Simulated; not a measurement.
# BeSe− (doublet): from Hartree-Fock to the top rungs, aug-cc-pVDZ, part 2 of 2

Gaussian basis; aug-cc-pVDZ, core rule «outside noble gas», up to 15 orbitals frozen. Earlier steps stand in the parts before.

## 8. CCSDT(Q) on UHF

The input, in.yaml:

```yaml
crystal:
  periodic: [false, false, false]
  atoms:
    - {symbol: Se, position_ang: [0.000000, 0.000000, 0.000000]}
    - {symbol: Be, position_ang: [0.000000, 0.000000, 2.170800]}
basis:
  gaussian: {orbitals: aug-cc-pVDZ}
total_charge: -1
magnetization: {spin_polarized: true, initial_magnetization: 1}
correlation: {method: ccsdt_q, electrons: outside_noble_gas}
```

Launch:

```console
> dft run in.yaml --threads 1 --pin off --events-out ev --progress --plain --max-ram 2393MiB
```

Log, cut to the lines that bear on the results:

```text
Functional definition: HF
  name "HF"
  cite "Fock, Z. Phys. 61, 126 (1930) doi:10.1007/BF01340294"
  parent pbe
[...]
1011 factors; integrals over basis functions are off by at most 2.0e-7 eV
[...]
mean field -65701.74584081 eV, -2414.4946254070 hartree, gradient 1.6e-6 eV, S^2 0.760359; 7 other end points of the search recorded, 0 dependent functions left out
determinant -65701.74584081 eV, -2414.4946254070 hartree, with singles and doubles -65706.31845539 eV, -2414.6626658933 hartree
determinant -65700.31921677 eV, -2414.4421979405 hartree, with singles and doubles -65704.85432014 eV, -2414.6088599153 hartree
determinant -65699.63103000 eV, -2414.4169075432 hartree, with singles and doubles -65703.37532350 eV, -2414.5545077912 hartree
determinant -65699.52536445 eV, -2414.4130244059 hartree, with singles and doubles -65703.20796813 eV, -2414.5483575947 hartree
determinant -65699.43348774 eV, -2414.4096479990 hartree, with singles and doubles -65703.03182188 eV, -2414.5418843398 hartree
determinant -65699.40099128 eV, -2414.4084537762 hartree, with singles and doubles -65703.01911957 eV, -2414.5414175384 hartree
15 core orbitals not correlated: weight in the atoms' cores, before any rotation towards them, 1.000 or more for the frozen orbitals, at most 0.000 for the correlated occupied ones
reference -65701.74584081 eV, -2414.4946254070 hartree; 5, 4 occupied and 39, 40 virtual orbitals, 1011 factors
second order -4.17314417 eV of doubles, -0.00000000 eV of singles
cycle   1  -4.38608774 eV  change   -2.1e-1 eV  update   1.0e-1
[...]
cycle  22  -4.85118529 eV  change   -4.5e-7 eV  update   5.9e-7
perturbative correction -0.02235647 eV, -0.0008215852 hartree
Total energy: -65706.61938257 eV, -2414.6737247632 hartree
```

Run time: 48 s. Hardware: 1 thread of Arm Neoverse V1, shared host; peak memory 0.49 GiB.

From the report: ⟨S²⟩ of the determinant 0.760 (pure doublet: 0.75); correlation -4.8735 eV; T1 0.032; largest double amplitude 0.04.

## 9. CASSCF and MRCISD+Q, 9 electrons in 8 orbitals

The input, in.yaml:

```yaml
crystal:
  periodic: [false, false, false]
  atoms:
    - {symbol: Se, position_ang: [0.000000, 0.000000, 0.000000]}
    - {symbol: Be, position_ang: [0.000000, 0.000000, 2.170800]}
basis:
  gaussian: {orbitals: aug-cc-pVDZ}
total_charge: -1
magnetization: {spin_polarized: false, initial_magnetization: 1}
correlation: {method: fic_mrcisd_q, electrons: outside_noble_gas, active_space: {window: {electrons: 9, orbitals: 8}, shells: [{species: Be, l: s, shell: 2}, {species: Be, l: p, shell: 2}, {species: Se, l: s, shell: 4}, {species: Se, l: p, shell: 4}]}}
```

Same command.

Log, cut to the lines that bear on the results:

```text
Functional definition: HF
  name "HF"
  cite "Fock, Z. Phys. 61, 126 (1930) doi:10.1007/BF01340294"
  parent pbe
[...]
1011 factors; integrals over basis functions are off by at most 2.0e-7 eV
[...]
mean field -65701.71767388 eV, -2414.4935902913 hartree, gradient 1.7e-6 eV, S^2 0.750000; 5 other end points of the search recorded, 0 dependent functions left out
reference -65701.71767388 eV, -2414.4935902913 hartree; 20, 19 occupied and 39, 40 virtual orbitals, 1011 factors
state -65703.14422809 eV, -2414.5460151915 hartree
contracted CI cycle   1: correlation 0.00000000 eV, 0.0000000000 hartree, residual 1.25e1 eV
contracted CI cycle   2: correlation -2.98831437 eV, -0.1098185277 hartree, residual 2.75e0 eV
contracted CI cycle   3: correlation -3.14574290 eV, -0.1156039194 hartree, residual 6.87e-1 eV
contracted CI cycle   4: correlation -3.15773162 eV, -0.1160444966 hartree, residual 2.07e-1 eV
contracted CI cycle   5: correlation -3.15869886 eV, -0.1160800421 hartree, residual 5.75e-2 eV
contracted CI cycle   6: correlation -3.15877417 eV, -0.1160828095 hartree, residual 1.73e-2 eV
contracted CI cycle   7: correlation -3.15878098 eV, -0.1160830600 hartree, residual 5.63e-3 eV
contracted CI cycle   8: correlation -3.15878172 eV, -0.1160830871 hartree, residual 1.88e-3 eV
contracted CI cycle   9: correlation -3.15878180 eV, -0.1160830901 hartree, residual 6.04e-4 eV
state -65703.14422809 eV, -2414.5460151915 hartree; corrected -65706.55155676 eV, -2414.6712322107 hartree
Total energy: -65706.55155676 eV, -2414.6712322107 hartree
Checks for a lower state left out: starts, orbital_swaps
```

It took 7.5 s on 1 thread of Arm Neoverse V1, shared host.

From the report: 1,000 determinants; active occupations 2.00, 1.97, 1.97, 1.96, 1.00, 0.03, 0.03, 0.03.

## 10. CASSCF and MRCISD+Q(relaxed), 9 electrons in 8 orbitals

The input, in.yaml:

```yaml
crystal:
  periodic: [false, false, false]
  atoms:
    - {symbol: Se, position_ang: [0.000000, 0.000000, 0.000000]}
    - {symbol: Be, position_ang: [0.000000, 0.000000, 2.170800]}
basis:
  gaussian: {orbitals: aug-cc-pVDZ}
total_charge: -1
magnetization: {spin_polarized: false, initial_magnetization: 1}
correlation: {method: fic_mrcisd_q_relaxed, electrons: outside_noble_gas, active_space: {window: {electrons: 9, orbitals: 8}, shells: [{species: Be, l: s, shell: 2}, {species: Be, l: p, shell: 2}, {species: Se, l: s, shell: 4}, {species: Se, l: p, shell: 4}]}}
```

Same command.

Log, cut to the lines that bear on the results:

```text
Functional definition: HF
  name "HF"
  cite "Fock, Z. Phys. 61, 126 (1930) doi:10.1007/BF01340294"
  parent pbe
[...]
1011 factors; integrals over basis functions are off by at most 2.0e-7 eV
[...]
mean field -65701.71767388 eV, -2414.4935902913 hartree, gradient 1.7e-6 eV, S^2 0.750000; 5 other end points of the search recorded, 0 dependent functions left out
reference -65701.71767388 eV, -2414.4935902913 hartree; 20, 19 occupied and 39, 40 virtual orbitals, 1011 factors
state -65703.14422809 eV, -2414.5460151915 hartree
contracted CI cycle   1: correlation -0.00000000 eV, -0.0000000000 hartree, residual 1.25e1 eV
contracted CI cycle   2: correlation -2.98831437 eV, -0.1098185277 hartree, residual 2.84e0 eV
contracted CI cycle   3: correlation -3.15689261 eV, -0.1160136636 hartree, residual 9.01e-1 eV
contracted CI cycle   4: correlation -3.17689862 eV, -0.1167488709 hartree, residual 4.21e-1 eV
contracted CI cycle   5: correlation -3.18085850 eV, -0.1168943937 hartree, residual 2.31e-1 eV
contracted CI cycle   6: correlation -3.18197279 eV, -0.1169353433 hartree, residual 1.14e-1 eV
contracted CI cycle   7: correlation -3.18228544 eV, -0.1169468327 hartree, residual 5.26e-2 eV
contracted CI cycle   8: correlation -3.18234133 eV, -0.1169488868 hartree, residual 2.62e-2 eV
contracted CI cycle   9: correlation -3.18235428 eV, -0.1169493629 hartree, residual 1.18e-2 eV
contracted CI cycle  10: correlation -3.18235696 eV, -0.1169494614 hartree, residual 4.41e-3 eV
contracted CI cycle  11: correlation -3.18235737 eV, -0.1169494763 hartree, residual 1.86e-3 eV
contracted CI cycle  12: correlation -3.18235744 eV, -0.1169494790 hartree, residual 8.75e-4 eV
state -65703.14422809 eV, -2414.5460151915 hartree; corrected -65706.58447882 eV, -2414.6724420741 hartree
Total energy: -65706.58447882 eV, -2414.6724420741 hartree
Checks for a lower state left out: starts, orbital_swaps
```

It took 8 s on 1 thread of Arm Neoverse V1, shared host.

From the report: 1,000 determinants; active occupations 2.00, 1.97, 1.97, 1.96, 1.00, 0.03, 0.03, 0.03.

## 11. CASSCF and NEVPT2, 9 electrons in 8 orbitals

The input, in.yaml:

```yaml
crystal:
  periodic: [false, false, false]
  atoms:
    - {symbol: Se, position_ang: [0.000000, 0.000000, 0.000000]}
    - {symbol: Be, position_ang: [0.000000, 0.000000, 2.170800]}
basis:
  gaussian: {orbitals: aug-cc-pVDZ}
total_charge: -1
magnetization: {spin_polarized: false, initial_magnetization: 1}
correlation: {method: sc_nevpt2, electrons: outside_noble_gas, active_space: {window: {electrons: 9, orbitals: 8}, shells: [{species: Be, l: s, shell: 2}, {species: Be, l: p, shell: 2}, {species: Se, l: s, shell: 4}, {species: Se, l: p, shell: 4}]}}
```

The command is unchanged.

Log:

```text
Functional definition: HF
  name "HF"
  cite "Fock, Z. Phys. 61, 126 (1930) doi:10.1007/BF01340294"
  parent pbe
  exchange = exact_x
  correlation = 0
1011 factors; integrals over basis functions are off by at most 2.0e-7 eV
mean field evaluation 1: about -65700.3244 eV, gradient 1.0e1 eV
mean field evaluation 2: about -65700.3454 eV, gradient 1.0e1 eV
mean field evaluation 4: about -65701.5231 eV, gradient 2.0e0 eV
mean field evaluation 8: about -65701.7151 eV, gradient 3.8e-1 eV
mean field evaluation 16: about -65697.5882 eV, gradient 1.9e1 eV
mean field evaluation 32: about -65701.7131 eV, gradient 3.8e-1 eV
mean field -65701.71767388 eV, -2414.4935902913 hartree, gradient 1.7e-6 eV, S^2 0.750000; 5 other end points of the search recorded, 0 dependent functions left out
reference -65701.71767388 eV, -2414.4935902913 hartree; 20, 19 occupied and 39, 40 virtual orbitals, 1011 factors
state -65703.14422809 eV, -2414.5460151915 hartree
state -65703.14422809 eV, -2414.5460151915 hartree; corrected -65705.75990318 eV, -2414.6421394782 hartree
Total energy: -65705.75990318 eV, -2414.6421394782 hartree
Checks for a lower state left out: starts, orbital_swaps
```

Run time: 6 s. Hardware: 1 thread of Arm Neoverse V1, shared host.

From the report: 1,000 determinants; active occupations 2.00, 1.97, 1.97, 1.96, 1.00, 0.03, 0.03, 0.03.

## 12. How many determinants matter

Natural occupations of the CASSCF valence state about the gap (report; correlated orbitals 1 to 8): 1.998, 1.971, 1.971, 1.959, 1.003, 0.034, 0.034, 0.030. The count of effectively unpaired electrons, Σ n²(2 − n)², is 1.03; a single determinant of this spin has 1.

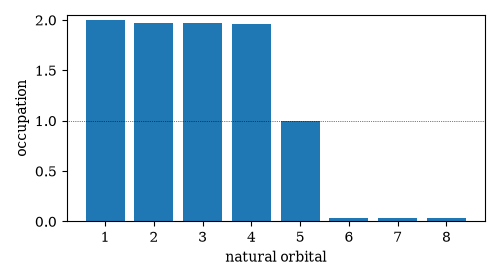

Natural occupations of the CASSCF valence state.

## 13. All levels against the top one

The yardstick is UCCSDT(Q), where the cluster series has nearly closed. Rows without a time come out of other runs: HF, MP2 and CCSD of CCSD(T), CCSDT of CCSDT(Q), CASSCF and MRCISD of the multireference runs.

Differences are taken before rounding.

| method | energy from the lowest RHF (kJ/mol) | from UCCSDT(Q) (kJ/mol) | time |
| --- | --- | --- | --- |
| RHF | 0.0 | +472.9 |  |
| UHF | -2.7 | +470.2 |  |
| RMP2 | -404.1 | +68.8 |  |
| UMP2 | -405.4 | +67.6 |  |
| CISD | -413.6 | +59.3 | 3.9 s |
| RCCSD | -444.0 | +28.9 |  |
| UCCSD | -444.1 | +28.9 |  |
| RCCSD(T) | -467.9 | +5.0 | 8 s |
| UCCSD(T) | -467.9 | +5.1 | 7 s |
| BCCD(T) | -467.7 | +5.2 | 8.5 s |
| RCCSDT | -470.8 | +2.1 |  |
| UCCSDT | -470.8 | +2.2 |  |
| RCCSDT(Q) | -472.3 | +0.7 | 52 s |
| UCCSDT(Q) | -472.9 | 0 | 48 s |
| CASSCF valence | -137.6 | +335.3 |  |
| NEVPT2 valence | -390.0 | +82.9 | 6 s |
| MRCISD valence | -442.4 | +30.5 |  |
| MRCISD+Q valence | -466.4 | +6.5 | 7.5 s |
| MRCISD+Q(relaxed) valence | -469.6 | +3.4 | 8 s |

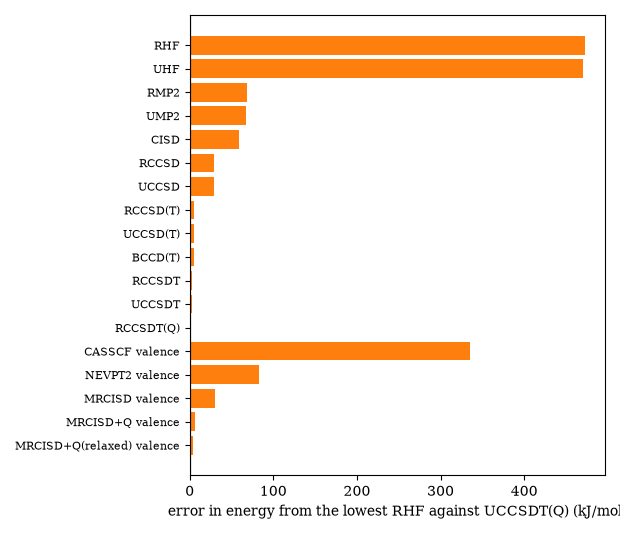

How far each level lands from UCCSDT(Q).

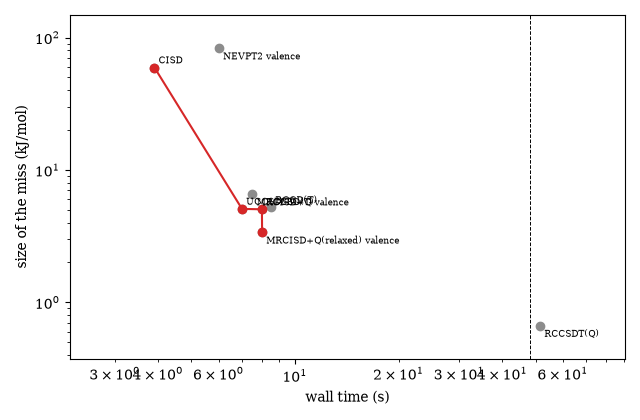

Accuracy for the time spent; red marks the levels that beat every quicker one drawn (of those quicker than the yardstick), and the dashed line is the time of UCCSDT(Q). Times are from a shared host.

## 14. Results

The summary covers parts 1 to 2.

| quantity | value |
| --- | --- |
| UCCSDT(Q) below the RHF energy | -4.9017 eV |
| RMP2 from UCCSDT(Q) | +68.8 kJ/mol |
| UMP2 from UCCSDT(Q) | +67.6 kJ/mol |
| RCCSD from UCCSDT(Q) | +28.9 kJ/mol |
| RCCSD(T) from UCCSDT(Q) | +5.0 kJ/mol |
| UCCSD(T) from UCCSDT(Q) | +5.1 kJ/mol |
| RCCSDT(Q) from UCCSDT(Q) | +0.7 kJ/mol |
| NEVPT2 valence from UCCSDT(Q) | +82.9 kJ/mol |
| MRCISD+Q valence from UCCSDT(Q) | +6.5 kJ/mol |
| MRCISD+Q(relaxed) valence from UCCSDT(Q) | +3.4 kJ/mol |
| levels within 1 kcal/mol (43 meV) | RCCSDT, UCCSDT, RCCSDT(Q), MRCISD+Q(relaxed) valence |
| T1 diagnostic | 0.035 |
| effectively unpaired electrons | 1.03 |

**Reading.** RCCSD(T) misses by +5.0 kJ/mol, 1.1 % of the correlation energy. One determinant dominates. Of the multireference levels listed MRCISD+Q(relaxed) valence comes nearest in total energy (+3.4 kJ/mol), which doesn't show that its space is the better one. These misses are within one basis, not against nature; the frozen cores of restricted and unrestricted runs differ, which can shift their rows.

MRCISD+Q(relaxed) valence reaches 3.4 kJ/mol from the reference in 8 s, where UCCSDT(Q) took 48 s; the quickest level in the cost chart, CISD, takes 3.9 s and misses by 59.3 kJ/mol.
